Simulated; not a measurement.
# Bands of CaHBr along high-symmetry lines

A single layer of CaHBr with a square cell, 5.2 Å from its lowest to its highest nuclei; a = 3.730 Å in the plane. These bands were computed with PBEsol and spin–orbit coupling (a plane-wave cutoff of 420 eV and 6 × 6 × 1 k-points). Dots are the computed points. Zero is the top of the valence band.

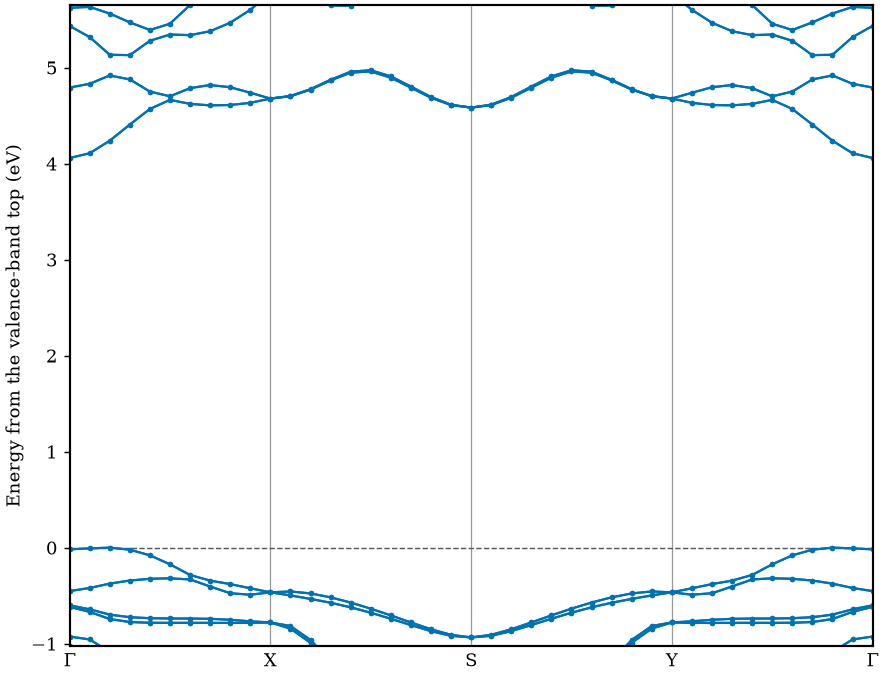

## Questions

1. Where on the path does the valence band peak?
2. Where is the bottom of the conduction band?
3. Is the gap on this path direct, and how large is it?

## Answers

1. Between Γ and X (about 20 % of the way from Γ).
2. At Γ.
3. Indirect, 4.06 eV; the smallest vertical gap is 4.08 eV.

Gaps from PBEsol tend to fall short of measured ones, often by a third or more.

Cost of the run (SCF and bands, PBEsol, spin-orbit, CaHBr, 6 atoms, k-mesh 6×6×1, cutoff 420 eV): 27 s of wall time on 8 threads of Arm Neoverse V2, shared host.
